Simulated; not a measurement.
# BNH (quartet): correlated methods under varied settings at scale of all distances = 0.885

What do other methods and options give for BNH (quartet) at this geometry, and how long do they take?

Method: the settings change from run to run; program: unnamed code, Gaussian basis.

13 further runs of the same task are left out: 1 for a mislabelled method, 10 that didn't finish, 2 set aside as unsound or not needed.

## (1) What is computed

The geometry derives from a PBE0/def2-TZVP stationary point (not a proven minimum). All distances are scaled together.

3 atoms, charge 0, spin multiplicity 4.

Atoms are counted from 1 here; the program's logs count them from 0.

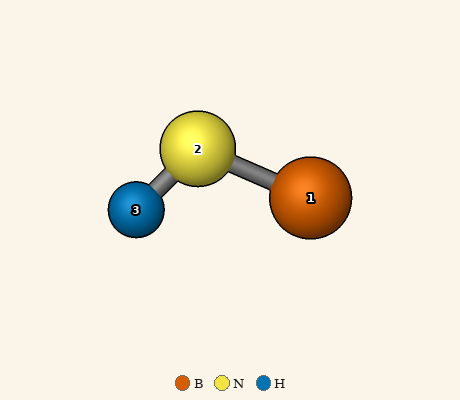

The structure; boron orange, nitrogen yellow, hydrogen blue; atoms are numbered from 1 in the order of the file.

Geometry (Å):

```
B     0.0000    0.0706    0.7644
N     0.0000   -0.1041   -0.5203
H     0.0000    0.6895   -0.9688
```

## (2) BCCD(T) on ROHF/cc-pVDZ

in.yaml

```yaml
crystal:
  periodic: [false, false, false]
  atoms:
    - {symbol: B, position_ang: [0.000000, 0.070580, 0.764441]}
    - {symbol: N, position_ang: [0.000000, -0.104091, -0.520315]}
    - {symbol: H, position_ang: [0.000000, 0.689455, -0.968782]}
basis:
  gaussian: {orbitals: cc-pVDZ}
magnetization: {spin_polarized: false, initial_magnetization: 3}
correlation: {method: bccd_t, electrons: outside_noble_gas}
scf: {omitted_lower_state_checks: [cluster_reference]}
```

Launch:

```
dft run in.yaml --threads 1 --pin off --events-out ev --progress --plain --max-ram 2393MiB
```

Output:

```text
Functional definition: HF
  name "HF"
  cite "Fock, Z. Phys. 61, 126 (1930) doi:10.1007/BF01340294"
  parent pbe
  exchange = exact_x
  correlation = 0
these checks for a lower state are left out or cut short: cluster_reference
311 factors; integrals over basis functions are off by at most 1.2e-3 eV
mean field evaluation 1: about -2161.8034 eV, gradient 1.3e1 eV
mean field evaluation 2: about -2161.8049 eV, gradient 1.3e1 eV
mean field evaluation 4: about -2163.2861 eV, gradient 1.5e0 eV
mean field evaluation 8: about -2163.3055 eV, gradient 8.2e-4 eV
mean field evaluation 16: about -2162.8326 eV, gradient 9.4e-7 eV
mean field evaluation 32: about -2163.3051 eV, gradient 6.7e-2 eV
mean field evaluation 64: about -2163.2644 eV, gradient 4.0e-1 eV
mean field evaluation 96: about -2162.8684 eV, gradient 2.6e-6 eV
mean field -2163.30548389 eV, -79.5000101920 hartree, gradient 1.0e-6 eV, S^2 3.750000; 12 other end points of the search recorded, 0 dependent functions left out
2 core orbitals not correlated: weight in the atoms' cores, before any rotation towards them, 1.000 or more for the frozen orbitals, at most 0.000 for the correlated occupied ones
reference -2163.30548389 eV, -79.5000101920 hartree; 6, 3 occupied and 25, 28 virtual orbitals, 311 factors
second order -4.37955878 eV of doubles, -0.06376391 eV of singles
cycle   1  -4.86134501 eV  change   -4.2e-1 eV  update   4.9e-2
cycle   2  -5.00245964 eV  change   -1.4e-1 eV  update   2.0e-2
cycle   3  -5.02459241 eV  change   -2.2e-2 eV  update   1.1e-2
cycle   4  -5.01861757 eV  change    6.0e-3 eV  update   5.6e-3
cycle   5  -5.01942899 eV  change   -8.1e-4 eV  update   2.9e-3
cycle   6  -5.02067414 eV  change   -1.2e-3 eV  update   1.6e-3
cycle   7  -5.02122766 eV  change   -5.5e-4 eV  update   7.4e-4
cycle   8  -5.02141910 eV  change   -1.9e-4 eV  update   3.7e-4
cycle   9  -5.02146416 eV  change   -4.5e-5 eV  update   1.9e-4
cycle  10  -5.02151288 eV  change   -4.9e-5 eV  update   7.6e-5
cycle  11  -5.02150667 eV  change    6.2e-6 eV  update   2.4e-5
cycle  12  -5.02150439 eV  change    2.3e-6 eV  update   9.7e-6
cycle  13  -5.02149828 eV  change    6.1e-6 eV  update   3.8e-6
perturbative correction -0.12229742 eV, -0.0044943474 hartree
Total energy: -2168.44927959 eV, -79.6890411974 hartree
Checks for a lower state left out: cluster_reference
```

It took 0.96 s on 1 thread of Arm Neoverse V1, shared host.

From the report: correlation -5.1438 eV; largest double amplitude 0.05.

## (3) CCSD(T)/STO-3G

in.yaml

```yaml
crystal:
  periodic: [false, false, false]
  atoms:
    - {symbol: B, position_ang: [0.000000, 0.070580, 0.764441]}
    - {symbol: N, position_ang: [0.000000, -0.104091, -0.520315]}
    - {symbol: H, position_ang: [0.000000, 0.689455, -0.968782]}
basis:
  gaussian: {orbitals: STO-3G}
magnetization: {spin_polarized: true, initial_magnetization: 3}
hamiltonian: {xc: {name: B3LYP}}
correlation: {method: ccsd_t, electrons: valence, diis_vectors: 2}
scf: {lower_state_search: full}
```

Launched as before.

Output:

```text
Functional definition: B3LYP
  name "B3LYP"
  cite "Stephens, Devlin, Chabalowski & Frisch, J. Phys. Chem. 98, 11623 (1994) doi:10.1021/j100096a001"
  cite "Becke, Phys. Rev. A 38, 3098 (1988) doi:10.1103/PhysRevA.38.3098"
  cite "Lee, Yang & Parr, Phys. Rev. B 37, 785 (1988) doi:10.1103/PhysRevB.37.785"
  cite "Vosko, Wilk & Nusair, Can. J. Phys. 58, 1200 (1980) doi:10.1139/p80-159"
  parameter a0 = 0.2
  parameter ax = 0.72
  parameter ac = 0.81
  exchange = (1 - a0 - ax)*slater_x + ax*b88_x + a0*exact_x
  correlation = (1 - ac)*vwn_rpa_c + ac*lyp_c
145 factors; integrals over basis functions are off by at most 8.4e-5 eV
mean field evaluation 1: about -2144.0038 eV, gradient 4.6e0 eV
mean field evaluation 2: about -2144.0056 eV, gradient 4.6e0 eV
mean field evaluation 4: about -2144.3384 eV, gradient 6.4e-1 eV
mean field evaluation 8: about -2144.3429 eV, gradient 3.0e-3 eV
mean field evaluation 16: about -2144.3363 eV, gradient 9.8e-1 eV
mean field evaluation 32: about -2144.3429 eV, gradient 1.3e-6 eV
mean field evaluation 64: about -2144.3429 eV, gradient 8.9e-6 eV
mean field evaluation 96: about -2142.9685 eV, gradient 1.4e1 eV
mean field -2144.39609285 eV, -78.8051028882 hartree, gradient 8.7e-7 eV, S^2 3.752002; 10 other end points of the search recorded, 0 dependent functions left out
2 core orbitals not correlated: weight in the atoms' cores, before any rotation towards them, 1.000 or more for the frozen orbitals, at most 0.000 for the correlated occupied ones
reference -2133.68447385 eV, -78.4114581508 hartree; 6, 3 occupied and 3, 6 virtual orbitals, 145 factors
second order -1.15852876 eV of doubles, -0.08978175 eV of singles
cycle   1  -1.40209739 eV  change   -1.6e-1 eV  update   4.3e-2
cycle   2  -1.50770752 eV  change   -1.1e-1 eV  update   1.7e-2
cycle   3  -1.53552477 eV  change   -2.8e-2 eV  update   8.7e-3
cycle   4  -1.53906313 eV  change   -3.5e-3 eV  update   5.5e-3
cycle   5  -1.54015556 eV  change   -1.1e-3 eV  update   4.8e-3
cycle   6  -1.54086206 eV  change   -7.1e-4 eV  update   4.6e-3
cycle   7  -1.54106356 eV  change   -2.0e-4 eV  update   4.5e-3
cycle   8  -1.54174169 eV  change   -6.8e-4 eV  update   4.5e-3
cycle   9  -1.54128653 eV  change    4.6e-4 eV  update   4.5e-3
cycle  10  -1.54148484 eV  change   -2.0e-4 eV  update   4.5e-3
cycle  11  -1.54228469 eV  change   -8.0e-4 eV  update   4.5e-3
cycle  12  -1.54387480 eV  change   -1.6e-3 eV  update   4.5e-3
cycle  13  -1.56749377 eV  change   -2.4e-2 eV  update   4.5e-3
cycle  14  -1.56766411 eV  change   -1.7e-4 eV  update   4.2e-3
cycle  15  -1.57295883 eV  change   -5.3e-3 eV  update   3.8e-3
cycle  16  -1.57581023 eV  change   -2.9e-3 eV  update   3.3e-3
cycle  17  -1.57628746 eV  change   -4.8e-4 eV  update   3.0e-3
cycle  18  -1.57831407 eV  change   -2.0e-3 eV  update   2.6e-3
cycle  19  -1.58676266 eV  change   -8.4e-3 eV  update   2.3e-3
cycle  20  -1.59175723 eV  change   -5.0e-3 eV  update   1.5e-3
cycle  21  -1.59297523 eV  change   -1.2e-3 eV  update   1.1e-3
cycle  22  -1.59387113 eV  change   -9.0e-4 eV  update   8.6e-4
cycle  23  -1.59538162 eV  change   -1.5e-3 eV  update   7.5e-4
cycle  24  -1.59601749 eV  change   -6.4e-4 eV  update   6.4e-4
cycle  25  -1.59591827 eV  change    9.9e-5 eV  update   5.7e-4
cycle  26  -1.59580079 eV  change    1.2e-4 eV  update   2.7e-4
cycle  27  -1.59584819 eV  change   -4.7e-5 eV  update   1.9e-4
cycle  28  -1.59582376 eV  change    2.4e-5 eV  update   1.1e-4
cycle  29  -1.59584982 eV  change   -2.6e-5 eV  update   7.5e-5
cycle  30  -1.59583938 eV  change    1.0e-5 eV  update   6.6e-5
cycle  31  -1.59585232 eV  change   -1.3e-5 eV  update   5.5e-5
cycle  32  -1.59583446 eV  change    1.8e-5 eV  update   4.9e-5
cycle  33  -1.59582127 eV  change    1.3e-5 eV  update   4.5e-5
cycle  34  -1.59579226 eV  change    2.9e-5 eV  update   4.1e-5
cycle  35  -1.59576180 eV  change    3.0e-5 eV  update   3.8e-5
cycle  36  -1.59569198 eV  change    7.0e-5 eV  update   3.4e-5
cycle  37  -1.59564813 eV  change    4.4e-5 eV  update   2.7e-5
cycle  38  -1.59559729 eV  change    5.1e-5 eV  update   2.1e-5
cycle  39  -1.59558346 eV  change    1.4e-5 eV  update   1.6e-5
cycle  40  -1.59557245 eV  change    1.1e-5 eV  update   1.3e-5
cycle  41  -1.59556845 eV  change    4.0e-6 eV  update   1.1e-5
cycle  42  -1.59555911 eV  change    9.3e-6 eV  update   8.0e-6
cycle  43  -1.59555576 eV  change    3.4e-6 eV  update   5.6e-6
cycle  44  -1.59555068 eV  change    5.1e-6 eV  update   3.3e-6
perturbative correction -0.11667047 eV, -0.0042875606 hartree
Total energy: -2135.39669500 eV, -78.4743811173 hartree
```

It took 1.5 s on 1 thread of Arm Neoverse V1, shared host.

From the report: ⟨S²⟩ of the determinant 3.752 (pure quartet: 3.75); correlation -1.7122 eV; T1 0.149; largest double amplitude 0.41. The orbitals are Kohn-Sham ones, so correlation energy and T1 don't compare with those on Hartree-Fock orbitals.

## (4) CCSD/STO-3G

in.yaml: that of step 3 with these lines changed.

```diff
@@ -10,3 +10,2 @@
 hamiltonian: {xc: {name: B3LYP}}
-correlation: {method: ccsd_t, electrons: valence, diis_vectors: 2}
-scf: {lower_state_search: full}
+correlation: {method: ccsd, electrons: outside_noble_gas}
```

Same command.

Output:

```text
Functional definition: B3LYP
  name "B3LYP"
  cite "Stephens, Devlin, Chabalowski & Frisch, J. Phys. Chem. 98, 11623 (1994) doi:10.1021/j100096a001"
  cite "Becke, Phys. Rev. A 38, 3098 (1988) doi:10.1103/PhysRevA.38.3098"
  cite "Lee, Yang & Parr, Phys. Rev. B 37, 785 (1988) doi:10.1103/PhysRevB.37.785"
  cite "Vosko, Wilk & Nusair, Can. J. Phys. 58, 1200 (1980) doi:10.1139/p80-159"
  parameter a0 = 0.2
  parameter ax = 0.72
  parameter ac = 0.81
  exchange = (1 - a0 - ax)*slater_x + ax*b88_x + a0*exact_x
  correlation = (1 - ac)*vwn_rpa_c + ac*lyp_c
145 factors; integrals over basis functions are off by at most 8.4e-5 eV
mean field evaluation 1: about -2144.0038 eV, gradient 4.6e0 eV
mean field evaluation 2: about -2144.0056 eV, gradient 4.6e0 eV
mean field evaluation 4: about -2144.3384 eV, gradient 6.4e-1 eV
mean field evaluation 8: about -2144.3429 eV, gradient 3.0e-3 eV
mean field evaluation 16: about -2144.3363 eV, gradient 9.8e-1 eV
mean field evaluation 32: about -2144.3429 eV, gradient 1.3e-6 eV
mean field -2144.39609285 eV, -78.8051028882 hartree, gradient 8.7e-7 eV, S^2 3.752002; 6 other end points of the search recorded, 0 dependent functions left out
2 core orbitals not correlated: weight in the atoms' cores, before any rotation towards them, 1.000 or more for the frozen orbitals, at most 0.000 for the correlated occupied ones
reference -2133.68447385 eV, -78.4114581508 hartree; 6, 3 occupied and 3, 6 virtual orbitals, 145 factors
second order -1.15852876 eV of doubles, -0.08978175 eV of singles
cycle   1  -1.40209739 eV  change   -1.6e-1 eV  update   4.3e-2
cycle   2  -1.50770752 eV  change   -1.1e-1 eV  update   1.7e-2
cycle   3  -1.53552477 eV  change   -2.8e-2 eV  update   8.7e-3
cycle   4  -1.53846545 eV  change   -2.9e-3 eV  update   5.5e-3
cycle   5  -1.53976523 eV  change   -1.3e-3 eV  update   4.7e-3
cycle   6  -1.54048558 eV  change   -7.2e-4 eV  update   4.6e-3
cycle   7  -1.54143269 eV  change   -9.5e-4 eV  update   4.5e-3
cycle   8  -1.54201961 eV  change   -5.9e-4 eV  update   4.5e-3
cycle   9  -1.54808155 eV  change   -6.1e-3 eV  update   4.5e-3
cycle  10  -1.56808786 eV  change   -2.0e-2 eV  update   4.4e-3
cycle  11  -1.56272400 eV  change    5.4e-3 eV  update   4.0e-3
cycle  12  -1.58488450 eV  change   -2.2e-2 eV  update   3.7e-3
cycle  13  -1.55838342 eV  change    2.7e-2 eV  update   5.7e-3
cycle  14  -1.57398407 eV  change   -1.6e-2 eV  update   6.1e-3
cycle  15  -1.59214377 eV  change   -1.8e-2 eV  update   3.4e-3
cycle  16  -1.58865610 eV  change    3.5e-3 eV  update   1.2e-3
cycle  17  -1.59737927 eV  change   -8.7e-3 eV  update   1.9e-3
cycle  18  -1.59449349 eV  change    2.9e-3 eV  update   1.2e-3
cycle  19  -1.59656076 eV  change   -2.1e-3 eV  update   2.6e-4
cycle  20  -1.59557375 eV  change    9.9e-4 eV  update   4.5e-4
cycle  21  -1.59571122 eV  change   -1.4e-4 eV  update   6.5e-5
cycle  22  -1.59547156 eV  change    2.4e-4 eV  update   8.4e-5
cycle  23  -1.59548672 eV  change   -1.5e-5 eV  update   3.1e-5
cycle  24  -1.59552532 eV  change   -3.9e-5 eV  update   2.6e-5
cycle  25  -1.59552840 eV  change   -3.1e-6 eV  update   1.1e-5
cycle  26  -1.59555442 eV  change   -2.6e-5 eV  update   7.4e-6
cycle  27  -1.59555703 eV  change   -2.6e-6 eV  update   2.3e-6
WARN: the results are in doubt because among natural orbitals full CI differs from the method by -0.159 eV
Total energy: -2135.28003089 eV, -78.4700937903 hartree
In doubt: among natural orbitals full CI differs from the method by -0.159 eV
```

Wall time 0.99 s (1 thread of Arm Neoverse V1, shared host).

From the report: ⟨S²⟩ of the determinant 3.752 (pure quartet: 3.75); correlation -1.5956 eV; T1 0.149; largest double amplitude 0.41. The orbitals are Kohn-Sham ones, so correlation energy and T1 don't compare with those on Hartree-Fock orbitals. The program marks this result as in doubt; its last lines say why.

## (5) MRCISD+Q(7,6)/cc-pVDZ

in.yaml

```yaml
crystal:
  periodic: [false, false, false]
  atoms:
    - {symbol: B, position_ang: [0.000000, 0.070580, 0.764441]}
    - {symbol: N, position_ang: [0.000000, -0.104091, -0.520315]}
    - {symbol: H, position_ang: [0.000000, 0.689455, -0.968782]}
basis:
  gaussian: {orbitals: cc-pVDZ}
magnetization: {spin_polarized: false, initial_magnetization: 3}
correlation: {method: fic_mrcisd_q, electrons: valence, active_space: {window: {electrons: 7, orbitals: 6}, states: [{multiplicity: 4, weights: [1, 0.5, 1]}]}}
accuracy: high
```

Same command.

Output:

```text
Functional definition: HF
  name "HF"
  cite "Fock, Z. Phys. 61, 126 (1930) doi:10.1007/BF01340294"
  parent pbe
  exchange = exact_x
  correlation = 0
682 factors; integrals over basis functions are off by at most 2.8e-9 eV
mean field evaluation 1: about -2161.8034 eV, gradient 1.3e1 eV
mean field evaluation 2: about -2161.8049 eV, gradient 1.3e1 eV
mean field evaluation 4: about -2163.2861 eV, gradient 1.5e0 eV
mean field evaluation 8: about -2163.3055 eV, gradient 8.2e-4 eV
mean field evaluation 16: about -2162.8329 eV, gradient 8.7e-4 eV
mean field evaluation 32: about -2163.1309 eV, gradient 1.2e0 eV
mean field evaluation 64: about -2163.3055 eV, gradient 1.6e-2 eV
mean field evaluation 96: about -2162.8688 eV, gradient 1.2e-2 eV
mean field -2163.30552083 eV, -79.5000115495 hartree, gradient 1.8e-8 eV, S^2 3.750000; 12 other end points of the search recorded, 0 dependent functions left out
reference -2163.30552083 eV, -79.5000115495 hartree; 8, 5 occupied and 25, 28 virtual orbitals, 682 factors
state -2163.45548434 eV, -79.5055226065 hartree
state -2163.26722626 eV, -79.4986042497 hartree
state -2162.59905349 eV, -79.4740493535 hartree
contracted CI cycle   1: correlation 0.00000000 eV, 0.0000000000 hartree, residual 2.11e1 eV
contracted CI cycle   2: correlation -4.57350240 eV, -0.1680731131 hartree, residual 3.21e0 eV
contracted CI cycle   3: correlation -4.70957666 eV, -0.1730737499 hartree, residual 6.74e-1 eV
contracted CI cycle   4: correlation -4.71602157 eV, -0.1733105959 hartree, residual 1.66e-1 eV
contracted CI cycle   5: correlation -4.71640097 eV, -0.1733245388 hartree, residual 4.59e-2 eV
contracted CI cycle   6: correlation -4.71643088 eV, -0.1733256379 hartree, residual 1.31e-2 eV
contracted CI cycle   7: correlation -4.71643359 eV, -0.1733257374 hartree, residual 4.06e-3 eV
contracted CI cycle   8: correlation -4.71643387 eV, -0.1733257479 hartree, residual 1.38e-3 eV
contracted CI cycle   9: correlation -4.71643391 eV, -0.1733257492 hartree, residual 4.77e-4 eV
contracted CI cycle  10: correlation -4.71643391 eV, -0.1733257494 hartree, residual 1.43e-4 eV
contracted CI cycle  11: correlation -4.71643391 eV, -0.1733257494 hartree, residual 4.12e-5 eV
contracted CI cycle  12: correlation -4.71643391 eV, -0.1733257494 hartree, residual 1.16e-5 eV
contracted CI cycle  13: correlation -4.71643391 eV, -0.1733257494 hartree, residual 3.06e-6 eV
state -2163.45548434 eV, -79.5055226065 hartree; corrected -2168.45211944 eV, -79.6891455599 hartree
contracted CI cycle   1: correlation 0.00000000 eV, 0.0000000000 hartree, residual 2.10e1 eV
contracted CI cycle   2: correlation -4.64077593 eV, -0.1705453696 hartree, residual 3.17e0 eV
contracted CI cycle   3: correlation -4.77865409 eV, -0.1756122989 hartree, residual 7.01e-1 eV
contracted CI cycle   4: correlation -4.78583369 eV, -0.1758761441 hartree, residual 1.95e-1 eV
contracted CI cycle   5: correlation -4.78639133 eV, -0.1758966371 hartree, residual 5.85e-2 eV
contracted CI cycle   6: correlation -4.78644432 eV, -0.1758985843 hartree, residual 1.68e-2 eV
contracted CI cycle   7: correlation -4.78644877 eV, -0.1758987480 hartree, residual 5.24e-3 eV
contracted CI cycle   8: correlation -4.78644924 eV, -0.1758987651 hartree, residual 1.67e-3 eV
contracted CI cycle   9: correlation -4.78644928 eV, -0.1758987667 hartree, residual 4.89e-4 eV
contracted CI cycle  10: correlation -4.78644928 eV, -0.1758987668 hartree, residual 1.48e-4 eV
contracted CI cycle  11: correlation -4.78644929 eV, -0.1758987669 hartree, residual 4.27e-5 eV
contracted CI cycle  12: correlation -4.78644929 eV, -0.1758987669 hartree, residual 1.33e-5 eV
contracted CI cycle  13: correlation -4.78644929 eV, -0.1758987669 hartree, residual 4.07e-6 eV
state -2163.26722626 eV, -79.4986042497 hartree; corrected -2168.35173601 eV, -79.6854565368 hartree
contracted CI cycle   1: correlation 0.00000000 eV, 0.0000000000 hartree, residual 2.11e1 eV
contracted CI cycle   2: correlation -4.64288264 eV, -0.1706227898 hartree, residual 3.18e0 eV
contracted CI cycle   3: correlation -4.77979959 eV, -0.1756543950 hartree, residual 6.71e-1 eV
contracted CI cycle   4: correlation -4.78641327 eV, -0.1758974432 hartree, residual 1.69e-1 eV
contracted CI cycle   5: correlation -4.78683614 eV, -0.1759129835 hartree, residual 4.63e-2 eV
contracted CI cycle   6: correlation -4.78686869 eV, -0.1759141796 hartree, residual 1.26e-2 eV
contracted CI cycle   7: correlation -4.78687119 eV, -0.1759142716 hartree, residual 3.70e-3 eV
contracted CI cycle   8: correlation -4.78687141 eV, -0.1759142798 hartree, residual 1.16e-3 eV
contracted CI cycle   9: correlation -4.78687144 eV, -0.1759142806 hartree, residual 3.56e-4 eV
contracted CI cycle  10: correlation -4.78687144 eV, -0.1759142807 hartree, residual 1.08e-4 eV
contracted CI cycle  11: correlation -4.78687144 eV, -0.1759142807 hartree, residual 3.34e-5 eV
contracted CI cycle  12: correlation -4.78687144 eV, -0.1759142807 hartree, residual 1.13e-5 eV
contracted CI cycle  13: correlation -4.78687144 eV, -0.1759142807 hartree, residual 3.66e-6 eV
state -2162.59905349 eV, -79.4740493535 hartree; corrected -2167.67954890 eV, -79.6607541161 hartree
Total energy: -2168.12301454 eV, -79.6770511778 hartree
```

Wall time 2.3 s (1 thread of Arm Neoverse V1, shared host).

From the report: 46 determinants; active occupations (of the averaged states) 2.00, 1.70, 1.29, 1.00, 0.69, 0.32.

(Continued in part 2 of 2.)
